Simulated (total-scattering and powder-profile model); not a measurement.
# Distances between atoms in Si: the function G(r)

Si, cubic, space group Fd3̄m (No. 227), a = 5.427 Å. Total scattering of neutrons by this structure would give the G(r) below, computed and cut at Q = 25 Å⁻¹.

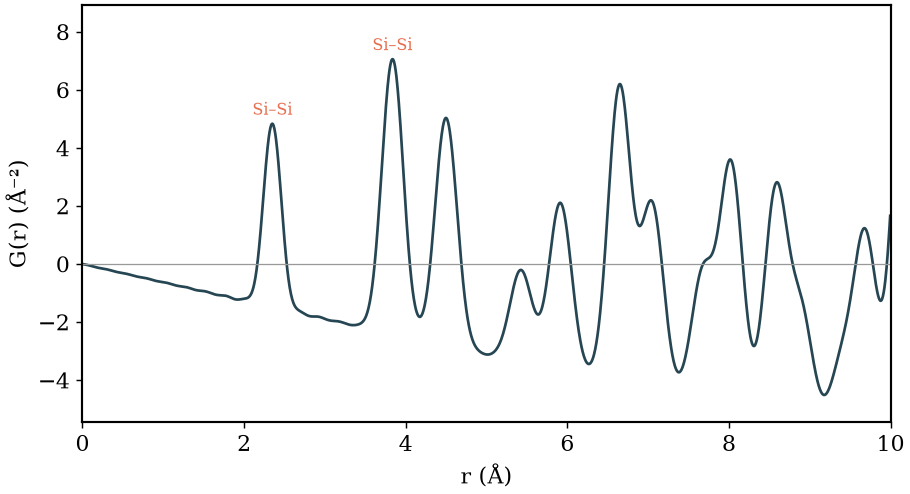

Si–Si pairs make the first peak, at 2.35 Å. In the structure Si has four Si neighbours at 2.35 Å. Next come Si–Si pairs at 3.84 Å. Below the first distance there are no pairs, so G(r) falls along −4πρ₀r, here with ρ₀ = 0.050 atoms/Å³; the ripples on that line and between the peaks come from the cut at Q = 25 Å⁻¹.

| pair | distance (Å) | neighbours per first atom |
| --- | --- | --- |
| Si–Si | 2.35 | 4 |
| Si–Si | 3.84 | 12 |
| Si–Si | 4.50 | 12 |
| Si–Si | 5.43 | 6 |
| Si–Si | 5.91 | 12 |

The crystal structure behind this run, an ordinary form of Si, was measured under non-ambient conditions.
